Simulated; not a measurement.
# ZnCu: a two-dimensional strain map, part 2 of 2

This session takes ZnCu and sets out to strain the cell in the xy plane and along z independently.

DFT PBE, scalar-relativistic, plane waves, PAW.

## 16. Point p = -0.040, q = 0.080

input.yaml reads:

```yaml
crystal:
  lattice:
    - [2.8272, 0.0, 0.0]
    - [0.0, 2.8272, 0.0]
    - [0.0, 0.0, 3.1806]
  atoms:
    - { symbol: Zn, position: [0.5, 0.5, 0.5] }
    - { symbol: Cu, position: [0.0, 0.0, 0.0] }
basis:
  ecutwfc: 420
kpoints:
  mp_grid: { grid: [16, 16, 16] }
hamiltonian:
  xc: pbe
scf:
  occupations: { method: gaussian, width: 0.15 }
output:
  forces: true
  stress: true
  eigenvalues: true
```

Run with:

```console
$ dft run input.yaml --threads 1 --pin off --max-ram 2560MiB --backend cpu --events-out ev --progress --plain --runs-dir out
```

The log of the run (excerpt; [...] marks lines left out):

```text
[...]
SCF converged after 6 iterations
Free energy (F): -9944.380912 eV
[...]
E sigma→0 (E₀):  -9944.377941 eV
Entropy (-TS):   -0.005942 eV (-2.971 meV/atom)
Fermi energy:    14.609599 eV
[...]
--- Forces (eV/Å), atoms counted from 1 ---
  atom   1  Zn     0.00000000    -0.00000000     0.00000000
  atom   2  Cu    -0.00000000     0.00000000     0.00000000
[...]
--- Stress (GPa, compression-positive) ---
        2.818118       0.000000       0.000000
        0.000000       2.818118       0.000000
        0.000000       0.000000       3.315978
  P = ⅓ Tr σ = 2.9841 GPa (29.841 kbar)
--- Band table (eV; the first three rows and the last of 405) ---
  k-point 0: bands = ["-98.4037", "-55.7928", "-55.7602", "-55.7602", "4.1908", "6.7151", "6.7582", "7.4324", "7.4324", "7.5637", "10.9252", "11.0641", "11.8751", "11.8751", "11.9870", "18.2723", "22.2396", "22.2396", "23.5595", "26.9863"]
[...]
```

Wall time 9.6 s (1 thread of Arm Neoverse V1, shared host); peak memory 0.45 GiB.

## 17. p = 0.000, q = -0.040

input.yaml: that of step 16 with these lines changed.

```diff
@@ -2,5 +2,5 @@
   lattice:
-    - [2.8272, 0.0, 0.0]
-    - [0.0, 2.8272, 0.0]
-    - [0.0, 0.0, 3.1806]
+    - [2.945, 0.0, 0.0]
+    - [0.0, 2.945, 0.0]
+    - [0.0, 0.0, 2.8272]
   atoms:
```

Run with:

```console
$ dft run input.yaml --threads 1 --pin off --max-ram 2560MiB --backend cpu --events-out ev --progress --plain --runs-dir out
```

The log of the run (excerpt; [...] marks lines left out):

```text
Warning: RAYON_NUM_THREADS=1 ignored (pool sized by the plan → 1); use --threads N
[...]
[... 4 set-up lines as earlier in the session ...]
[...]
Crystal: 2 atoms, lattice volume = 24.520 Å³
[...]
--- Stress (GPa, compression-positive) ---
        7.856325      -0.000000      -0.000000
       -0.000000       7.856325      -0.000000
       -0.000000      -0.000000       8.378962
  P = ⅓ Tr σ = 8.0305 GPa (80.305 kbar)
--- Band table (eV; the first three rows and the last of 405) ---
  k-point 0: bands = ["-97.8117", "-55.1839", "-55.1839", "-55.1705", "4.5930", "7.3043", "7.3271", "8.0493", "8.1115", "8.1115", "11.5662", "11.6411", "12.4839", "12.5294", "12.5294", "21.1296", "21.1296", "22.6271", "26.3989", "26.7507"]
[...]
```

Wall time 9.1 s (1 thread of Arm Neoverse V1, shared host); peak memory 0.44 GiB.

## 18. At p = 0.000, q = 0.040

input.yaml: that of step 17 with these lines changed.

```diff
@@ -4,3 +4,3 @@
     - [0.0, 2.945, 0.0]
-    - [0.0, 0.0, 2.8272]
+    - [0.0, 0.0, 3.0628]
   atoms:
```

Run with:

```console
$ dft run input.yaml --threads 1 --pin off --max-ram 2560MiB --backend cpu --events-out ev --progress --plain --runs-dir out
```

The log of the run (excerpt; [...] marks lines left out):

```text
[...]
SCF converged after 6 iterations
Free energy (F): -9944.383370 eV
[...]
E sigma→0 (E₀):  -9944.380257 eV
Entropy (-TS):   -0.006227 eV (-3.113 meV/atom)
Fermi energy:    13.802538 eV
[...]
--- Forces (eV/Å), atoms counted from 1 ---
  atom   1  Zn     0.00000000    -0.00000000     0.00000000
  atom   2  Cu    -0.00000000    -0.00000000     0.00000000
[...]
--- Stress (GPa, compression-positive) ---
       -2.127616       0.000000       0.000000
        0.000000      -2.127616       0.000000
        0.000000       0.000000      -2.276785
  P = ⅓ Tr σ = -2.1773 GPa (-21.773 kbar)
--- Band table (eV; the first three rows and the last of 405) ---
  k-point 0: bands = ["-99.1042", "-56.4817", "-56.4704", "-56.4704", "3.7346", "6.0915", "6.1099", "6.7263", "6.7263", "6.7709", "10.3257", "10.3750", "11.1539", "11.1539", "11.1929", "18.9852", "20.2999", "20.2999", "24.0822", "25.1445"]
[...]
```

Run time: 10 s. Hardware: 1 thread of Arm Neoverse V1, shared host; peak memory 0.45 GiB.

## 19. At p = 0.040, q = -0.080

input.yaml: that of step 18 with these lines changed.

```diff
@@ -2,5 +2,5 @@
   lattice:
-    - [2.945, 0.0, 0.0]
-    - [0.0, 2.945, 0.0]
-    - [0.0, 0.0, 3.0628]
+    - [3.0628, 0.0, 0.0]
+    - [0.0, 3.0628, 0.0]
+    - [0.0, 0.0, 2.7094]
   atoms:
```

Run with:

```console
$ dft run input.yaml --threads 1 --pin off --max-ram 2560MiB --backend cpu --events-out ev --progress --plain --runs-dir out
```

The log of the run (excerpt; [...] marks lines left out):

```text
[...]
SCF converged after 6 iterations
Free energy (F): -9944.361102 eV
[...]
E sigma→0 (E₀):  -9944.357989 eV
Entropy (-TS):   -0.006226 eV (-3.113 meV/atom)
Fermi energy:    14.637763 eV
[...]
--- Forces (eV/Å), atoms counted from 1 ---
  atom   1  Zn     0.00000000     0.00000000     0.00000000
  atom   2  Cu    -0.00000000     0.00000000     0.00000000
[...]
--- Stress (GPa, compression-positive) ---
        1.985897       0.000000       0.000000
        0.000000       1.985897       0.000000
        0.000000       0.000000       6.186853
  P = ⅓ Tr σ = 3.3862 GPa (33.862 kbar)
--- Band table (eV; the first three rows and the last of 405) ---
  k-point 0: bands = ["-98.4046", "-55.7827", "-55.7827", "-55.7486", "4.1921", "6.6784", "6.7797", "7.3533", "7.5374", "7.5374", "10.8693", "11.1093", "11.8187", "11.9657", "11.9657", "19.4308", "19.4308", "23.9507", "24.6977", "24.7994"]
[...]
```

Run time: 10 s. Hardware: 1 thread of Arm Neoverse V1, shared host; peak memory 0.45 GiB.

## 20. Point p = 0.040, q = 0.000

input.yaml: that of step 19 with these lines changed.

```diff
@@ -4,3 +4,3 @@
     - [0.0, 3.0628, 0.0]
-    - [0.0, 0.0, 2.7094]
+    - [0.0, 0.0, 2.945]
   atoms:
```

Run with:

```console
$ dft run input.yaml --threads 1 --pin off --max-ram 2560MiB --backend cpu --events-out ev --progress --plain --runs-dir out
```

The log of the run (excerpt; [...] marks lines left out):

```text
Warning: RAYON_NUM_THREADS=1 ignored (pool sized by the plan → 1); use --threads N
[...]
[... 4 set-up lines as earlier in the session ...]
[...]
Crystal: 2 atoms, lattice volume = 27.626 Å³
[...]
--- Stress (GPa, compression-positive) ---
       -5.860644       0.000000       0.000000
        0.000000      -5.860644       0.000000
        0.000000       0.000000      -5.777068
  P = ⅓ Tr σ = -5.8328 GPa (-58.328 kbar)
--- Band table (eV; the first three rows and the last of 405) ---
  k-point 0: bands = ["-99.6987", "-57.0733", "-57.0733", "-57.0635", "3.3430", "5.5165", "5.5411", "6.0823", "6.1267", "6.1267", "9.7472", "9.8012", "10.5204", "10.5610", "10.5610", "18.6072", "18.6072", "19.9216", "23.4748", "23.5408"]
[...]
```

Run time: 11 s. Hardware: 1 thread of Arm Neoverse V1, shared host; peak memory 0.46 GiB.

## 21. p = 0.040, q = 0.080

input.yaml: that of step 20 with these lines changed.

```diff
@@ -4,3 +4,3 @@
     - [0.0, 3.0628, 0.0]
-    - [0.0, 0.0, 2.945]
+    - [0.0, 0.0, 3.1806]
   atoms:
```

Run with:

```console
$ dft run input.yaml --threads 1 --pin off --max-ram 2560MiB --backend cpu --events-out ev --progress --plain --runs-dir out
```

The log of the run (excerpt; [...] marks lines left out):

```text
Warning: RAYON_NUM_THREADS=1 ignored (pool sized by the plan → 1); use --threads N
[...]
[... 4 set-up lines as earlier in the session ...]
[...]
Crystal: 2 atoms, lattice volume = 29.836 Å³
[...]
--- Stress (GPa, compression-positive) ---
      -11.033526       0.000000       0.000000
        0.000000     -11.033526       0.000000
        0.000000       0.000000     -11.112603
  P = ⅓ Tr σ = -11.0599 GPa (-110.599 kbar)
--- Band table (eV; the first three rows and the last of 405) ---
  k-point 0: bands = ["-100.7968", "-58.1771", "-58.1680", "-58.1680", "2.6259", "4.4435", "4.4629", "4.9264", "4.9264", "4.9585", "8.6939", "8.7289", "9.3918", "9.3918", "9.4264", "16.7582", "17.9154", "17.9154", "21.1800", "22.4772"]
[...]
```

Wall time 12 s (1 thread of Arm Neoverse V1, shared host); peak memory 0.47 GiB.

## 22. At p = 0.080, q = -0.040

input.yaml: that of step 21 with these lines changed.

```diff
@@ -2,5 +2,5 @@
   lattice:
-    - [3.0628, 0.0, 0.0]
-    - [0.0, 3.0628, 0.0]
-    - [0.0, 0.0, 3.1806]
+    - [3.1806, 0.0, 0.0]
+    - [0.0, 3.1806, 0.0]
+    - [0.0, 0.0, 2.8272]
   atoms:
@@ -20 +20,5 @@
   eigenvalues: true
+  write_density: true
+  write_potential: true
+  elf: true
+  volumetric_format: npy
```

Run with:

```console
$ dft run input.yaml --threads 1 --pin off --max-ram 2560MiB --backend cpu --events-out ev --progress --plain --runs-dir out
```

The log of the run (excerpt; [...] marks lines left out):

```text
[...]
SCF converged after 6 iterations
Free energy (F): -9944.301089 eV
[...]
E sigma→0 (E₀):  -9944.297976 eV
Entropy (-TS):   -0.006226 eV (-3.113 meV/atom)
Fermi energy:    12.532120 eV
[...]
--- Forces (eV/Å), atoms counted from 1 ---
  atom   1  Zn     0.00000000     0.00000000     0.00000000
  atom   2  Cu    -0.00000000    -0.00000000     0.00000000
[...]
--- Stress (GPa, compression-positive) ---
       -9.017433       0.000000       0.000000
        0.000000      -9.017433       0.000000
        0.000000       0.000000      -6.523498
  P = ⅓ Tr σ = -8.1861 GPa (-81.861 kbar)
--- Band table (eV; the first three rows and the last of 405) ---
  k-point 0: bands = ["-100.2025", "-57.5834", "-57.5834", "-57.5550", "3.0059", "4.9630", "5.0578", "5.4861", "5.6185", "5.6185", "9.1690", "9.3435", "9.9511", "10.0822", "10.0822", "17.1292", "17.1292", "21.0945", "21.4467", "22.1450"]
[...]
```

Run time: 16 s. Hardware: 1 thread of Arm Neoverse V1, shared host; peak memory 0.45 GiB.

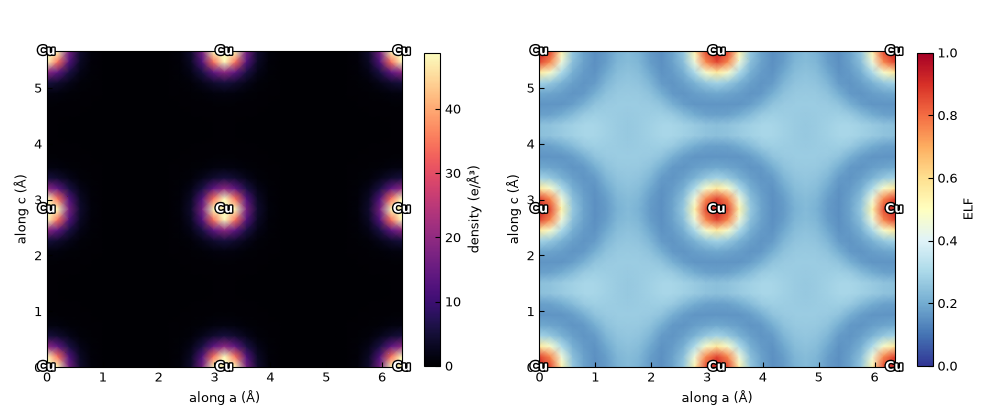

Density (left) and ELF (right) in a lattice plane of the grid's cell (edges 3.18 and 2.83 Å, at 0.000 of the third edge), which holds Cu. Only atoms in the plane are labelled; the density scale stops at 48.74 e/Å³. Both are smooth fields of the valence electrons: close to the nuclei they are not physical.

## 23. Point p = 0.080, q = 0.040

input.yaml: that of step 22 with these lines changed.

```diff
@@ -4,3 +4,3 @@
     - [0.0, 3.1806, 0.0]
-    - [0.0, 0.0, 2.8272]
+    - [0.0, 0.0, 3.0628]
   atoms:
```

Run with:

```console
$ dft run input.yaml --threads 1 --pin off --max-ram 2560MiB --backend cpu --events-out ev --progress --plain --runs-dir out
```

The log of the run (excerpt; [...] marks lines left out):

```text
[...]
SCF converged after 7 iterations
Free energy (F): -9944.151038 eV
[...]
E sigma→0 (E₀):  -9944.147552 eV
Entropy (-TS):   -0.006972 eV (-3.486 meV/atom)
Fermi energy:    11.225253 eV
[...]
--- Forces (eV/Å), atoms counted from 1 ---
  atom   1  Zn     0.00000000    -0.00000000     0.00000000
  atom   2  Cu     0.00000000     0.00000000     0.00000000
[...]
--- Stress (GPa, compression-positive) ---
      -12.756652       0.000000       0.000000
        0.000000     -12.756652       0.000000
        0.000000       0.000000     -12.913761
  P = ⅓ Tr σ = -12.8090 GPa (-128.090 kbar)
--- Band table (eV; the first three rows and the last of 405) ---
  k-point 0: bands = ["-101.3026", "-58.6808", "-58.6808", "-58.6738", "2.2977", "3.9352", "3.9588", "4.3673", "4.3992", "4.3992", "8.2014", "8.2416", "8.8526", "8.8878", "8.8878", "16.4419", "16.4419", "17.5987", "20.3729", "21.0825"]
[...]
```

Run time: 18 s. Hardware: 1 thread of Arm Neoverse V1, shared host; peak memory 0.47 GiB.

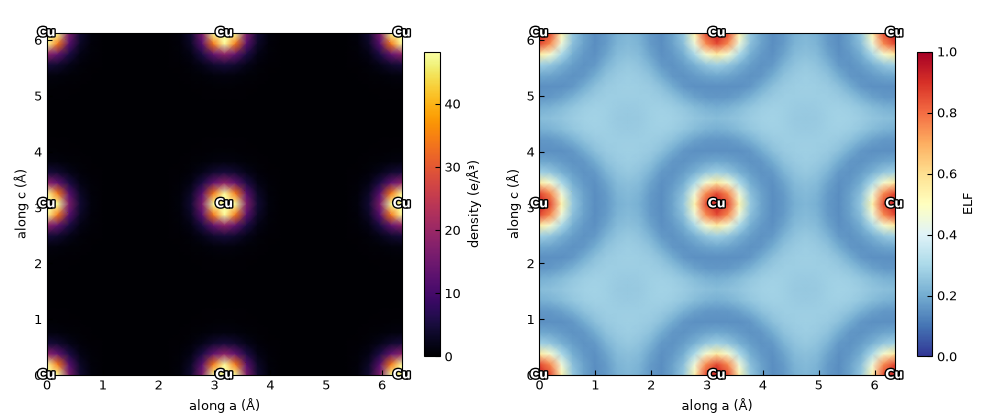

Density (left) and ELF (right) in a lattice plane of the grid's cell (edges 3.18 and 3.06 Å, at 0.000 of the third edge), which holds Cu. Only atoms in the plane are labelled; the density scale stops at 48.25 e/Å³. Both are smooth fields of the valence electrons: close to the nuclei they are not physical.

## 24. At p = -0.040, q = -0.040

input.yaml: that of step 23 with these lines changed.

```diff
@@ -2,5 +2,5 @@
   lattice:
-    - [3.1806, 0.0, 0.0]
-    - [0.0, 3.1806, 0.0]
-    - [0.0, 0.0, 3.0628]
+    - [2.8272, 0.0, 0.0]
+    - [0.0, 2.8272, 0.0]
+    - [0.0, 0.0, 2.8272]
   atoms:
@@ -20,5 +20 @@
   eigenvalues: true
-  write_density: true
-  write_potential: true
-  elf: true
-  volumetric_format: npy
```

Run with:

```console
$ dft run input.yaml --threads 1 --pin off --max-ram 2560MiB --backend cpu --events-out ev --progress --plain --runs-dir out
```

The log of the run (excerpt; [...] marks lines left out):

```text
[...]
SCF converged after 6 iterations
Free energy (F): -9944.171315 eV
[...]
E sigma→0 (E₀):  -9944.168387 eV
Entropy (-TS):   -0.005857 eV (-2.929 meV/atom)
Fermi energy:    16.989166 eV
[...]
--- Forces (eV/Å), atoms counted from 1 ---
  atom   1  Zn     0.00000000    -0.00000000     0.00000000
  atom   2  Cu    -0.00000000     0.00000000     0.00000000
[...]
--- Stress (GPa, compression-positive) ---
       23.140250      -0.000000       0.000000
       -0.000000      23.140250       0.000000
        0.000000       0.000000      23.140250
  P = ⅓ Tr σ = 23.1402 GPa (231.402 kbar)
--- Band table (eV; the first three rows and the last of 165) ---
  k-point 0: bands = ["-96.3795", "-53.7460", "-53.7460", "-53.7460", "5.5580", "8.6301", "8.6301", "9.5638", "9.5638", "9.5638", "13.0024", "13.0024", "14.0058", "14.0058", "14.0058", "23.5614", "23.5614", "23.5614", "28.9595", "28.9595"]
[...]
```

It took 3.8 s on 1 thread of Arm Neoverse V1, shared host; peak memory 0.35 GiB.

## 25. At p = -0.040, q = 0.040

input.yaml: that of step 24 with these lines changed.

```diff
@@ -4,3 +4,3 @@
     - [0.0, 2.8272, 0.0]
-    - [0.0, 0.0, 2.8272]
+    - [0.0, 0.0, 3.0628]
   atoms:
```

Run with:

```console
$ dft run input.yaml --threads 1 --pin off --max-ram 2560MiB --backend cpu --events-out ev --progress --plain --runs-dir out
```

The log of the run (excerpt; [...] marks lines left out):

```text
[...]
SCF converged after 6 iterations
Free energy (F): -9944.347713 eV
[...]
E sigma→0 (E₀):  -9944.344485 eV
Entropy (-TS):   -0.006456 eV (-3.228 meV/atom)
Fermi energy:    15.355408 eV
[...]
--- Forces (eV/Å), atoms counted from 1 ---
  atom   1  Zn     0.00000000     0.00000000     0.00000000
  atom   2  Cu    -0.00000000    -0.00000000     0.00000000
[...]
--- Stress (GPa, compression-positive) ---
        8.352697       0.000000       0.000000
        0.000000       8.352697       0.000000
        0.000000       0.000000       8.130505
  P = ⅓ Tr σ = 8.2786 GPa (82.786 kbar)
--- Band table (eV; the first three rows and the last of 405) ---
  k-point 0: bands = ["-97.7836", "-55.1683", "-55.1419", "-55.1419", "4.6092", "7.3181", "7.3460", "8.0866", "8.0866", "8.1914", "11.5596", "11.6738", "12.5231", "12.5231", "12.6038", "19.8319", "22.6434", "22.6434", "25.3594", "27.5904"]
[...]
```

It took 9.4 s on 1 thread of Arm Neoverse V1, shared host; peak memory 0.44 GiB.

## 26. Point p = 0.040, q = -0.040

input.yaml: that of step 25 with these lines changed.

```diff
@@ -2,5 +2,5 @@
   lattice:
-    - [2.8272, 0.0, 0.0]
-    - [0.0, 2.8272, 0.0]
-    - [0.0, 0.0, 3.0628]
+    - [3.0628, 0.0, 0.0]
+    - [0.0, 3.0628, 0.0]
+    - [0.0, 0.0, 2.8272]
   atoms:
```

Run with:

```console
$ dft run input.yaml --threads 1 --pin off --max-ram 2560MiB --backend cpu --events-out ev --progress --plain --runs-dir out
```

The log of the run (excerpt; [...] marks lines left out):

```text
[...]
SCF converged after 6 iterations
Free energy (F): -9944.379361 eV
[...]
E sigma→0 (E₀):  -9944.376291 eV
Entropy (-TS):   -0.006139 eV (-3.070 meV/atom)
Fermi energy:    13.827256 eV
[...]
--- Forces (eV/Å), atoms counted from 1 ---
  atom   1  Zn     0.00000000    -0.00000000     0.00000000
  atom   2  Cu    -0.00000000    -0.00000000     0.00000000
[...]
--- Stress (GPa, compression-positive) ---
       -2.501649       0.000000       0.000000
        0.000000      -2.501649       0.000000
        0.000000       0.000000      -0.562918
  P = ⅓ Tr σ = -1.8554 GPa (-18.554 kbar)
--- Band table (eV; the first three rows and the last of 405) ---
  k-point 0: bands = ["-99.0776", "-56.4552", "-56.4552", "-56.4305", "3.7489", "6.0848", "6.1412", "6.6979", "6.8028", "6.8028", "10.2982", "10.4271", "11.1406", "11.2316", "11.2316", "19.0004", "19.0004", "21.8115", "24.0542", "24.1425"]
[...]
```

Run time: 11 s. Hardware: 1 thread of Arm Neoverse V1, shared host; peak memory 0.46 GiB.

## 27. p = 0.040, q = 0.040

input.yaml: that of step 26 with these lines changed.

```diff
@@ -4,3 +4,3 @@
     - [0.0, 3.0628, 0.0]
-    - [0.0, 0.0, 2.8272]
+    - [0.0, 0.0, 3.0628]
   atoms:
```

Run with:

```console
$ dft run input.yaml --threads 1 --pin off --max-ram 2560MiB --backend cpu --events-out ev --progress --plain --runs-dir out
```

The log of the run (excerpt; [...] marks lines left out):

```text
Warning: RAYON_NUM_THREADS=1 ignored (pool sized by the plan → 1); use --threads N
[...]
[... 4 set-up lines as earlier in the session ...]
[...]
Crystal: 2 atoms, lattice volume = 28.731 Å³
[...]
--- Stress (GPa, compression-positive) ---
       -8.802570       0.000000       0.000000
       -0.000000      -8.802570       0.000000
        0.000000       0.000000      -8.802570
  P = ⅓ Tr σ = -8.8026 GPa (-88.026 kbar)
--- Band table (eV; the first three rows and the last of 165) ---
  k-point 0: bands = ["-100.2706", "-57.6434", "-57.6434", "-57.6434", "2.9699", "4.9760", "4.9760", "5.5033", "5.5033", "5.5033", "9.2244", "9.2244", "9.9500", "9.9500", "9.9500", "18.2468", "18.2468", "18.2468", "22.9165", "22.9884"]
[...]
```

Run time: 5.2 s. Hardware: 1 thread of Arm Neoverse V1, shared host; peak memory 0.36 GiB.

## 28. Results of the scan

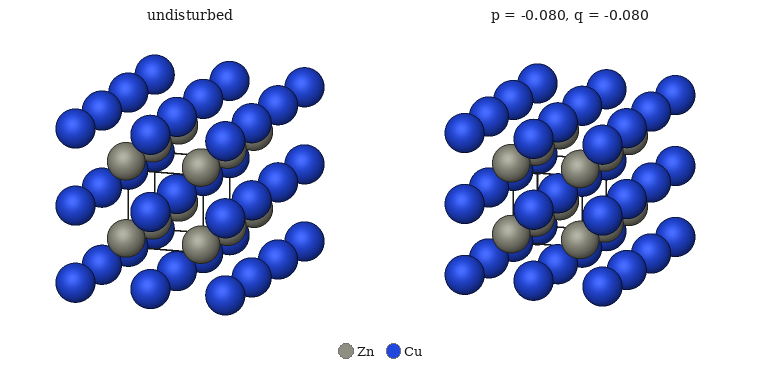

The undisturbed cell and the costliest point of the scan, at one scale, with neighbouring cells.

Energy above the undisturbed cell in meV/atom; points alike by symmetry are filled in, and a dash was not computed:

| p \ q | -0.080 | -0.040 | 0.000 | 0.040 | 0.080 |
| --- | --- | --- | --- | --- | --- |
| -0.080 | 441.9 | 299.8 | 193.8 | 115.6 | 60.7 |
| -0.040 | 189.2 | 106.1 | 50.8 | 17.9 | 1.3 |
| 0.000 | 57.1 | 16.2 | 0.0 | 0.1 | 13.4 |
| 0.040 | 11.2 | 2.1 | 13.6 | 39.2 | 73.6 |
| 0.080 | 25.8 | 41.2 | 72.7 | 116.3 | 166.8 |

Pressure in GPa:

```csv
p \ q,-0.080,-0.040,0.000,0.040,0.080
-0.080,60.3,45.7,33.9,24.4,16.5
-0.040,33.5,23.1,14.9,8.3,3.0
0.000,15.4,8.0,2.3,-2.2,-5.7
0.040,3.4,-1.9,-5.8,-8.8,-11.1
0.080,-4.5,-8.2,-10.9,-12.8,-14.1
```

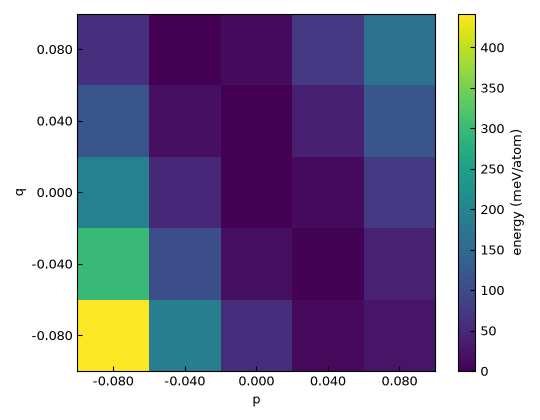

The energy map; blank cells were not computed.

## 29. Results

The summary covers parts 1 to 2.

| quantity | value |
| --- | --- |
| highest point | 441.9 meV/atom at (p, q) = (-0.080, -0.080) |
| lowest point away from the origin | 0.1 meV/atom at (0.000, 0.040) |

In words: No computed point lies below the origin. At |p| = |q| = 0.080, points where p and q have the same sign cost 304.4 meV/atom on average, those of opposite sign 43.3: stretching in the plane is cheaper with a contraction along z.
